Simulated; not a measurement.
# How many bands does the GW gap of LiTaO3 (R3c) need?

How do accuracy and time trade against each other in G0W0 on LiTaO3 (R3c)?

Calculated with an electronic-structure code; G0W0 on LDA, plane waves, PAW.

## (1) The starting structure

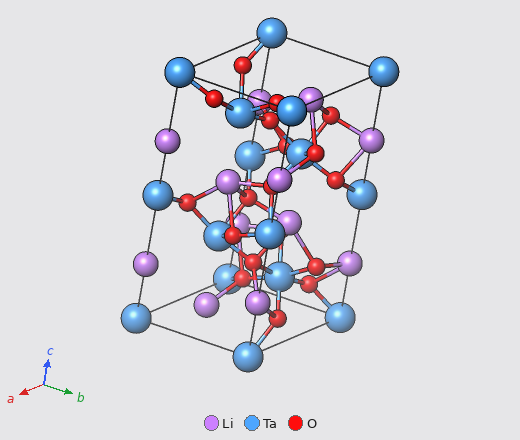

The starting structure, seen from a free direction (lithium purple, tantalum blue, oxygen red). This picture shows the conventional cell, with its axes. Bonds to atoms that aren't drawn are left out. Some periodic images of atoms are drawn too.

Coordinates:

```cif
data_structure
_symmetry_space_group_name_H-M 'P 1'
_symmetry_Int_Tables_number 1
_cell_length_a 5.4738
_cell_length_b 5.4738
_cell_length_c 5.4738
_cell_angle_alpha 56.171
_cell_angle_beta 56.171
_cell_angle_gamma 56.171
_cell_volume 105.69
loop_
_atom_site_label
_atom_site_type_symbol
_atom_site_fract_x
_atom_site_fract_y
_atom_site_fract_z
_atom_site_occupancy
Li1 Li 0.28080 0.28080 0.28080 1
Li2 Li 0.78080 0.78080 0.78080 1
Ta3 Ta 0.00090 0.00090 0.00090 1
Ta4 Ta 0.50090 0.50090 0.50090 1
O5 O 0.11927 0.36370 0.72643 1
O6 O 0.72643 0.11927 0.36370 1
O7 O 0.36370 0.72643 0.11927 1
O8 O 0.22643 0.86370 0.61927 1
O9 O 0.86370 0.61927 0.22643 1
O10 O 0.61927 0.22643 0.86370 1
```

The cell and positions come from the Crystallography Open Database and are kept as given unless a step says otherwise. Spin-orbit coupling is left out unless a step names it. The default PAW set here is soft_2. Its files were made with PBE.

## (2) 95 empty bands, screening to 54 eV

Now the one-shot GW correction: screening in the RPA, then the self-energy of the levels asked for.

File input.yaml:

```yaml
crystal:
  lattice:
    - [2.577, 1.4878316437, 4.5943333333]
    - [-2.577, 1.4878316437, 4.5943333333]
    - [0.0, -2.9756632874, 4.5943333333]
  atoms:
    - { symbol: Li, position: [0.2808, 0.2808, 0.2808] }
    - { symbol: Li, position: [0.7808, 0.7808, 0.7808] }
    - { symbol: Ta, position: [0.0009, 0.0009, 0.0009] }
    - { symbol: Ta, position: [0.5009, 0.5009, 0.5009] }
    - { symbol: O, position: [0.11927, 0.3637, 0.72643] }
    - { symbol: O, position: [0.72643, 0.11927, 0.3637] }
    - { symbol: O, position: [0.3637, 0.72643, 0.11927] }
    - { symbol: O, position: [0.22643, 0.8637, 0.61927] }
    - { symbol: O, position: [0.8637, 0.61927, 0.22643] }
    - { symbol: O, position: [0.61927, 0.22643, 0.8637] }
kpoints:
  mp_grid: { grid: [4, 4, 4] }
hamiltonian:
  xc: lda
scf:
  occupations: { method: fixed }
gw:
  n_empty_bands: 95
  ecut_chi: 54
  qp_bands: [v3, c3]
  qp_kpoints: band_edges
  screening: { model: contour_deformation }
```

Run with:

```sh
$ dft run input.yaml --threads 3 --pin off --max-ram 92160MiB --backend cuda --events-out ev --progress --plain --runs-dir out --devices 1 --max-vram 13GiB  # rebuilt from the run's record
```

Numbers of over 12 decimals in the logs are rounded to 6 here.

What it wrote:

```text
GPUs: using 1 of 1 available (devices: 1).
Engine: dft, x86_64-unknown-linux-gnu
Pseudopotentials: kind: paw
Pseudopotential: Li, paw, valence charge 3, recommended cutoff 420 eV (normal), Li.paw
Pseudopotential: Ta, paw, valence charge 13, recommended cutoff 420 eV (normal), Ta.paw
Pseudopotential: O, paw, valence charge 6, recommended cutoff 420 eV (normal), O.paw
Functional definition: SPW92
  exchange = slater_x
  correlation = pw_c
device memory: the entry about to start is reckoned to put 2.4 GiB on a device that reports 57.8 GiB free (of which the cap on the GPU budget leaves the run 13.0 GiB)
GPU FFT provider: cuFFT
GPU libraries: cuBLAS 13.8.2, cuFFT 12.4.0, cuSOLVER 12.3.4
Crystal: 10 atoms, lattice volume = 105.692 Å³
Basis set: ecut = 420 eV, 2079 PW (Γ)
Bands: 44, of which v1, the nominal top of the filled ones, is band 34 counted from 1 (33 counted from 0)
Symmetry: 6 space group operations
Space group: R3c (ITA 161), of the structure as read, at distance tolerance 4.7e-5 Å
k-points: 13 of 64 (time reversal used)
Non-local potential: Li, projectors of the file, l = 0: 3, l = 1: 2, l = 2: 1
Non-local potential: Ta, projectors of the file, l = 0: 3, l = 1: 2, l = 2: 2, l = 3: 1
Non-local potential: O, projectors of the file, l = 0: 2, l = 1: 2, l = 2: 1
PAW form: soft (Blöchl's): semilocal exchange-correlation on the pseudo side does not see the compensation charge
PAW frozen core: Ta, regenerated for the run's functional, and the local potential with it (the file was generated under x = pbe(κ = 0.804, μ = 0.219515), c = pbe(β = 0.066725))
PAW frozen core: O, regenerated for the run's functional, and the local potential with it (the file was generated under x = pbe(κ = 0.804, μ = 0.219515), c = pbe(β = 0.066725))
PAW one-centre angular grid: Li, 110 points (default); XC on 64 Gauss nodes
PAW one-centre angular grid: Ta, 590 points (default); XC on 64 Gauss nodes
PAW one-centre angular grid: O, 110 points (default); XC on 64 Gauss nodes
Initial density: superposition of atomic densities (neutral atoms: chi_scale 0, normalization atom), corrected by the library's trained network
Initial wavefunctions: pseudopotential atomic-orbital guess
GPU buffer pool allocated for 64000 grid points (all kernels)
GPU transforms: local potential and band sums: pruned to the plane-wave sphere, on 40×40×40
Functional: x = slater, c = lda
SCF iter   1: F=—  HF=-23112.874648 eV  |F-HF|=—  |Δ(HF+E_count)|=         —  Δρ=2.06e-2  dr2=4.28e-1  ethr=1.77e-3  ⟨swp⟩=5.0  Hψ=2098  notcnv=0  defer=94
preconditioner: auto → Resta (q_TF=auto, 2.535 Å⁻¹)  ε∞=5.2  [insulator: Δε(μ)=3.503 eV  Ē_g=12.228 eV  n_scr=26 (ndim 8)  ℏωp=25.0 eV  f_vac=0.018  ε∞_Penn≈5.2]
SCF iter   2: F=—  HF=-23112.773782 eV  |F-HF|=—  |Δ(HF+E_count)|=   1.01e-1  Δρ=6.56e-3  dr2=2.14e-2  ethr=6.29e-4  ⟨swp⟩=2.0  Hψ=927  notcnv=0  defer=99
SCF iter   3: F=—  HF=-23112.767026 eV  |F-HF|=—  |Δ(HF+E_count)|=   6.76e-3  Δρ=2.35e-3  dr2=3.11e-3  ethr=3.15e-5  ⟨swp⟩=2.0  Hψ=845  notcnv=0  defer=104
SCF iter   4: F=—  HF=-23112.765789 eV  |F-HF|=—  |Δ(HF+E_count)|=   1.24e-3  Δρ=4.65e-4  dr2=1.75e-4  ethr=4.57e-6  ⟨swp⟩=2.0  Hψ=964  notcnv=0  defer=104
SCF iter   5: F=—  HF=-23112.765763 eV  |F-HF|=—  |Δ(HF+E_count)|=   2.62e-5  Δρ=5.67e-5  dr2=5.83e-6  ethr=2.57e-7  ⟨swp⟩=2.1  Hψ=833  notcnv=0  defer=50
SCF iter   6: F=—  HF=-23112.765762 eV  |F-HF|=—  |Δ(HF+E_count)|=   5.93e-7  Δρ=1.97e-5  dr2=5.98e-7  ethr=8.57e-9  ⟨swp⟩=2.9  Hψ=958  notcnv=0  defer=50
SCF iter   7: F=-23112.765762 eV  HF=-23112.765762 eV  |F-HF|=3.69e-9  |Δ(HF+E_count)|=   1.04e-8  Δρ=3.45e-6  dr2=1.50e-8  ethr=1.47e-10  ⟨swp⟩=11.5  Hψ=2108  notcnv=0
SCF 1 converged in 7 iterations: F = -23112.765762 eV  dr2 = 1.50e-8
  greatest PAW one-centre occupation: 1.000 electrons in one spin orbital (limit 2), on the Ta atom at site 3 (counted from 0), in its partial waves of l = 0
device memory: the entry about to start is reckoned to put 3.1 GiB on a device that reports 55.8 GiB free (of which the cap on the GPU budget leaves the run 13.0 GiB)
NSCF: frozen V_eff on 13 k-points
the band table was solved once the SCF had ended and its energy, with any forces and stress, was formed, with the checks that follow a solve (2313 applications of the Hamiltonian). They found nothing against the state; the energy, forces and stress were not computed again (output.eigenvalues in the input reference)
device memory: the entry about to start is reckoned to put 4.0 GiB on a device that reports 55.6 GiB free (of which the cap on the GPU budget leaves the run 13.0 GiB)
NSCF: frozen V_eff on 13 k-points
G₀W₀ screening: q 1/13
[... further progress lines ...]
device memory: the entry about to start is reckoned to put 0.7 GiB on a device that reports 51.1 GiB free (of which the cap on the GPU budget leaves the run 13.0 GiB)
NSCF: frozen V_eff on 1 k-points
device memory: the entry about to start is reckoned to put 0.7 GiB on a device that reports 49.3 GiB free (of which the cap on the GPU budget leaves the run 13.0 GiB)
NSCF: frozen V_eff on 1 k-points
device memory: the entry about to start is reckoned to put 0.7 GiB on a device that reports 49.2 GiB free (of which the cap on the GPU budget leaves the run 13.0 GiB)
NSCF: frozen V_eff on 1 k-points
SCF converged after 7 iterations
Free energy (F): -23112.765762 eV
Harris-Foulkes:  -23112.765762 eV  (|F-HF|=3.69e-9)
Internal energy: -23112.765762 eV  (E = F + TS)
E sigma→0 (E₀):  -23112.765762 eV
Fermi energy:    7.294415 eV
--- Per-component energies (eV) ---
  E_band       = -607.173075
  E_kinetic    = 1816.849474
  E_local      = -4002.347858  (includes V_loc(G=0)·N_el)
  E_nonlocal   = 273.771760
  E_hartree    = 1389.493438
  E_xc         = -888.484591
  E_vxc        = -993.339285  (∫ρ·V_xc dr)
  E_paw        = -17218.737825  (= ΣΔE_a)
  E_vpaw       = -481.108835  (= ΣTr[D̂ρ^β])
  E_aug_tail   = 0.015459  (compensation charges beyond the density's cutoff)
  E_ewald      = -4484.424955
  E_core_change = 1.099334  (= ΣΔE_core)
  E_smearing   = -0.000000  (= −TS)
  E_closure    = 0.000000  (closes the sum)
  Σ components = -23112.765762   (vs F -23112.765762, Δ=0.00e0)
--- Band table (eV; the first three rows and the last of 13) ---
  k-point 0: bands = [... 30 lower, 6.8225, 6.9414, 7.2944, 7.2944, 11.0898, 11.0898, 11.4427, 13.1785, ... 6 higher]
  k-point 1: bands = [... 30 lower, 6.9021, 6.9575, 7.1213, 7.2350, 11.3689, 11.4055, 11.8225, 13.0758, ... 6 higher]
  k-point 2: bands = [... 30 lower, 6.9593, 6.9593, 7.0670, 7.0670, 11.8889, 11.8889, 12.5634, 12.5634, ... 6 higher]
  k-point 12: bands = [... 30 lower, 7.0103, 7.0103, 7.0103, 7.0103, 12.4670, 12.4670, 12.7704, 12.7704, ... 6 higher]
--- G₀W₀: contour deformation, 6 samples at zero and on the imaginary axis and 1 off it, 64 q-points, 95 empty bands' worth ---
  eigenvalues of the whole cell's RPA ε∞ on this k-mesh (on a slab, of 1 + 4πα/V) = 4.9898, 4.9898, 5.0913; static W/v taken at q = 0 is 0.199120
  bands read: the sum over 129 bands ends inside a degenerate multiplet in 4 slots, whose members it reads at an even weight; the widest, k=12: bands 129 to 132 (counted from 1) at 1/4 each
  gw.qp_kpoints: band_edges: 13 of 13 stored k-points solved, in 1 pass; an edge of the gap read off the rows below is read off those points alone
    ik  band        ε_KS         Σx   Σc(E_QP)       V_xc       Z   E_QP_lin       E_QP  E_QP is
     0    32      6.9414   -25.9067     4.6748   -21.1475  0.7582     6.8569     6.8570  root
     0    33      7.2944   -25.9467     4.8622   -20.9754  0.7541     7.1852     7.1854  root
     0    34      7.2944   -25.9467     4.8622   -20.9754  0.7541     7.1852     7.1854  root
     0    35     11.0898   -13.6322    -4.2846   -19.5949  0.8029    12.8035    12.7679  root
     0    36     11.0898   -13.6322    -4.2846   -19.5949  0.8029    12.8035    12.7679  root
     0    37     11.4427   -13.9396    -4.2074   -19.8054  0.7976    13.1378    13.1011  root
     1    32      6.9575   -25.7371     4.8750   -20.7092  0.7526     6.8042     6.8046  root
     1    33      7.1213   -25.5795     4.8837   -20.5486  0.7510     6.9738     6.9741  root
     1    34      7.2350   -25.8763     4.8752   -20.8800  0.7528     7.1137     7.1140  root
     1    35     11.3689   -13.9412    -4.2786   -19.8989  0.7992    13.0852    13.0479  root
     1    36     11.4055   -13.7379    -4.2856   -19.7040  0.7995    13.1236    13.0860  root
     1    37     11.8225   -14.2656    -4.3233   -20.2942  0.7929    13.5704    13.5278  root
     2    32      6.9593   -25.8393     4.9375   -20.7445  0.7522     6.8016     6.8019  root
     2    33      7.0670   -25.6513     4.8981   -20.6020  0.7506     6.9155     6.9159  root
     2    34      7.0670   -25.6513     4.8981   -20.6020  0.7506     6.9155     6.9159  root
     2    35     11.8889   -14.0525    -4.3653   -20.1147  0.7926    13.6281    13.5858  root
     2    36     11.8889   -14.0525    -4.3653   -20.1147  0.7926    13.6281    13.5858  root
     2    37     12.5634   -14.4875    -4.4457   -20.6722  0.7834    14.3543    14.3025  root
     3    32      6.9063   -25.6519     4.8849   -20.6175  0.7509     6.7564     6.7568  root
     3    33      7.1032   -25.9659     4.8122   -21.0408  0.7544     6.9901     6.9903  root
     3    34      7.2051   -25.8072     4.9409   -20.7266  0.7513     7.0651     7.0654  root
     3    35     11.1790   -13.8018    -4.2551   -19.7318  0.8014    12.8898    12.8539  root
     3    36     11.8142   -14.2741    -4.2442   -20.2197  0.7922    13.5579    13.5157  root
     3    37     12.0017   -14.5551    -4.2711   -20.5386  0.7897    13.7576    13.7141  root
[...]
11    36     11.6868   -14.2725    -4.1968   -20.1562  0.7939    13.4135    13.3737  root
    11    37     12.5156   -14.7124    -4.4578   -20.9357  0.7829    14.3344    14.2811  root
    12    32      7.0103   -25.6352     4.8957   -20.5837  0.7508     6.8542     6.8545  root
    12    33      7.0103   -25.6352     4.8957   -20.5837  0.7508     6.8542     6.8545  root
    12    34      7.0103   -25.6352     4.8957   -20.5837  0.7508     6.8542     6.8545  root
    12    35     12.4670   -13.8299    -4.5792   -20.1026  0.7870    14.2083    14.1604  root
    12    36     12.4670   -13.8299    -4.5792   -20.1026  0.7870    14.2083    14.1604  root
    12    37     12.7704   -15.0356    -4.5857   -21.4110  0.7771    14.6210    14.5600  root
```

It took 20 s on 1 × NVIDIA H100 80GB HBM3 (shared by 6 runs) with 3 threads of AMD EPYC 7R13 (Zen 3), shared host; peak memory 1.2 GiB; 31 s of CPU time.

Reading the cycles: dr2 is the Hartree energy of the density residual (eV), the measure of convergence; HF is the Harris–Foulkes estimate of the energy, which meets the free energy F at convergence.

Numbers from this step:

| Quantity | Value |
| --- | --- |
| bands summed | 129 |
| RPA ε∞ on this mesh (eigenvalues) | 4.990, 4.990, 5.091 |
| plane waves in the screening matrix | 101 |
| q-points in the mesh | 64 |
| G0W0 gap on the mesh | 5.583 eV |
| k of the valence top | 0, 0, 0 |
| k of the conduction bottom | 0, 0, 0 |
| starting gap on the mesh | 3.795 eV |
| Z at the valence top | 0.7541 |
| Z at the conduction bottom | 0.8029 |
| least direct G0W0 gap on the computed points | 5.583 eV |

The gap on the mesh goes from 3.80 eV to 5.58 eV, a correction of +1.79 eV. Between the two edge states, bare exchange in place of the xc potential would open the gap by 10.93 eV, and correlation takes back 9.15 eV.

## (3) 269 empty bands, screening to 108 eV

Bands and screening cutoff are moved together, since each hides the error of the other.

Changes to input.yaml since step 2:

```diff
@@ -23,4 +23,4 @@
 gw:
-  n_empty_bands: 95
-  ecut_chi: 54
+  n_empty_bands: 269
+  ecut_chi: 108
   qp_bands: [v3, c3]
```

What it wrote:

```text
GPUs: using 1 of 1 available (devices: 1).
[...]
GPU FFT provider: cuFFT
GPU libraries: cuBLAS 13.8.2, cuFFT 12.4.0, cuSOLVER 12.3.4
Crystal: 10 atoms, lattice volume = 105.692 Å³
Basis set: ecut = 420 eV, 2079 PW (Γ)
Bands: 44, of which v1, the nominal top of the filled ones, is band 34 counted from 1 (33 counted from 0)
Symmetry: 6 space group operations
[...]
k-points: 13 of 64 (time reversal used)
[...]
GPU buffer pool allocated for 64000 grid points (all kernels)
[...]
SCF iter   1: F=—  HF=-23112.874648 eV  |F-HF|=—  |Δ(HF+E_count)|=         —  Δρ=2.06e-2  dr2=4.28e-1  ethr=1.77e-3  ⟨swp⟩=5.0  Hψ=2098  notcnv=0  defer=94
[...]
SCF iter   7: F=-23112.765762 eV  HF=-23112.765762 eV  |F-HF|=3.69e-9  |Δ(HF+E_count)|=   1.04e-8  Δρ=3.45e-6  dr2=1.50e-8  ethr=1.47e-10  ⟨swp⟩=11.5  Hψ=2108  notcnv=0
SCF 1 converged in 7 iterations: F = -23112.765762 eV  dr2 = 1.50e-8
[...]
NSCF: frozen V_eff on 13 k-points
[...]
G₀W₀ screening: q 1/13
[... further progress lines ...]
[...]
SCF converged after 7 iterations
Free energy (F): -23112.765762 eV
[...]
Internal energy: -23112.765762 eV  (E = F + TS)
E sigma→0 (E₀):  -23112.765762 eV
Fermi energy:    7.294415 eV
[...]
--- Band table (eV; the first three rows and the last of 13) ---
  k-point 0: bands = [... 30 lower, 6.8225, 6.9414, 7.2944, 7.2944, 11.0898, 11.0898, 11.4427, 13.1785, ... 6 higher]
  k-point 1: bands = [... 30 lower, 6.9021, 6.9575, 7.1213, 7.2350, 11.3689, 11.4055, 11.8225, 13.0758, ... 6 higher]
  k-point 2: bands = [... 30 lower, 6.9593, 6.9593, 7.0670, 7.0670, 11.8889, 11.8889, 12.5634, 12.5634, ... 6 higher]
  k-point 12: bands = [... 30 lower, 7.0103, 7.0103, 7.0103, 7.0103, 12.4670, 12.4670, 12.7704, 12.7704, ... 6 higher]
[...]
0    32      6.9414   -25.9067     4.3859   -21.1475  0.7509     6.5660     6.5680  root
     0    33      7.2944   -25.9467     4.6022   -20.9754  0.7459     6.9233     6.9253  root
     0    34      7.2944   -25.9467     4.6022   -20.9754  0.7459     6.9233     6.9253  root
     0    35     11.0898   -13.6322    -4.6651   -19.5949  0.7972    12.4078    12.3874  root
     0    36     11.0898   -13.6322    -4.6651   -19.5949  0.7972    12.4078    12.3874  root
     0    37     11.4427   -13.9396    -4.5821   -19.8054  0.7916    12.7474    12.7263  root
     1    32      6.9575   -25.7371     4.6161   -20.7092  0.7451     6.5431     6.5457  root
     1    33      7.1213   -25.5795     4.6350   -20.5486  0.7427     6.7230     6.7254  root
[...]
12    34      7.0103   -25.6352     4.6471   -20.5837  0.7427     6.6034     6.6060  root
    12    35     12.4670   -13.8299    -4.9498   -20.1026  0.7804    13.8176    13.7899  root
    12    36     12.4670   -13.8299    -4.9498   -20.1026  0.7804    13.8176    13.7899  root
    12    37     12.7704   -15.0356    -4.9732   -21.4110  0.7696    14.2076    14.1725  root
```

Wall time 24 s (1 × NVIDIA H100 80GB HBM3 (shared by 6 runs) with 3 threads); peak memory 1.4 GiB; 36 s of CPU time.

Numbers from this step:

```
bands summed                                 : 303
RPA ε∞ on this mesh (eigenvalues)            : 4.933, 4.933, 5.033
plane waves in the screening matrix          : 277
q-points in the mesh                         : 64
G0W0 gap on the mesh                         : 5.462 eV
k of the valence top                         : 0, 0, 0
k of the conduction bottom                   : 0, 0, 0
starting gap on the mesh                     : 3.795 eV
Z at the valence top                         : 0.7459
Z at the conduction bottom                   : 0.7972
least direct G0W0 gap on the computed points : 5.462 eV
```

Against the run with 4×4×4 mesh, 95 empty bands, screening to 54 eV, the gap moves by −0.12 eV.

## (4) 579 empty bands, screening to 180 eV

Changes to input.yaml since step 3:

```diff
@@ -23,4 +23,4 @@
 gw:
-  n_empty_bands: 269
-  ecut_chi: 108
+  n_empty_bands: 579
+  ecut_chi: 180.0
   qp_bands: [v3, c3]
```

What it wrote:

```text
GPUs: using 1 of 1 available (devices: 1).
[...]
GPU FFT provider: cuFFT
GPU libraries: cuBLAS 13.8.2, cuFFT 12.4.0, cuSOLVER 12.3.4
Crystal: 10 atoms, lattice volume = 105.692 Å³
Basis set: ecut = 420 eV, 2079 PW (Γ)
Bands: 44, of which v1, the nominal top of the filled ones, is band 34 counted from 1 (33 counted from 0)
Symmetry: 6 space group operations
[...]
k-points: 13 of 64 (time reversal used)
[...]
1    33      7.1213   -25.5795     4.3981   -20.5486  0.7379     6.4821     6.4886  root
[...]
12    34      7.0103   -25.6352     4.4100   -20.5837  0.7380     6.3621     6.3689  root
    12    35     12.4670   -13.8299    -5.1378   -20.1026  0.7777    13.6219    13.6018  root
    12    36     12.4670   -13.8299    -5.1378   -20.1026  0.7777    13.6219    13.6018  root
    12    37     12.7704   -15.0356    -5.1859   -21.4110  0.7665    13.9844    13.9598  root
[key lines of the parts left out:]
SCF converged after 7 iterations
Free energy (F): -23112.765762 eV
Fermi energy:    7.294415 eV
```

The job ended after 72 s (1 × NVIDIA H100 80GB HBM3 (shared by 6 runs) with 3 threads; peak memory 2.1 GiB; 2.1 min of CPU time).

Numbers from this step:

```yaml
bands_summed: 613
rpa_eps_infinity_on_this_mesh_eigenvalues: 4.911, 4.911, 5.009
plane_waves_in_the_screening_matrix: 563
g0w0_gap_on_the_mesh: 5.534 eV
k_of_the_valence_top: 0, 0, 0
k_of_the_conduction_bottom: 0, 0, 0
starting_gap_on_the_mesh: 3.795 eV
least_direct_g0w0_gap_on_the_computed_points: 5.534 eV
```

Against the run with 4×4×4 mesh, 269 empty bands, screening to 108 eV, the gap moves by +0.07 eV.

(Part 1 of 2 ends here.)

[Paths, hosts, dates, memory and timing lines, banners, echoed tables and standing remarks are left out of the program output.]

[Logs are printed without paths, hosts, clocks, repeated set-up lines and the standing remarks that a program may print on its own settings, such as how far it seeks lower states.]

[Runs of the session that timed out or met a known fault of the program may be left out.]

[Cells called generated may have been cut or substituted from an entry of the Crystallography Open Database or the Materials Project.]

[Hosts, paths, dates, database ids (printed as entryN), source tags and the programs' standing remarks are cut or masked in the printed files.]
